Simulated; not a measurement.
# Magnetic order in a calculation of MnRh

MnRh (space group P4/mmm, No. 123). Collinear spins, PBEsol. Red arrows stand for moments up, blue ones for moments down; the arrows' direction in space is only a way to draw them. Other atoms are drawn small. Thin lines mark a cell that repeats in the calculation.

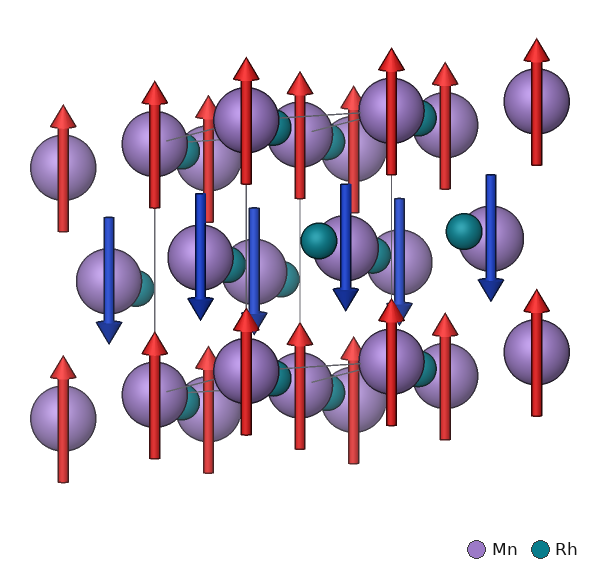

The Mn atoms carry 3.19 μB each, as the program attributes them to the atoms. Counted once each, as many moments point up as down, so the order is antiferromagnetic; the picture shows some atoms more than once. Seen from any one Mn atom, of the 4 Mn at 2.78 Å, 2 are parallel and 2 antiparallel; both Mn at 3.56 Å are antiparallel; all four Mn at 3.93 Å are antiparallel. One run doesn't tell whether another order has a lower energy.

The run (SCF, PBEsol, spin-polarised, MnRh, 4 atoms, k-mesh 13×10×10, cutoff 420 eV) took 19 s on 2 threads of Arm Neoverse V2, shared host.
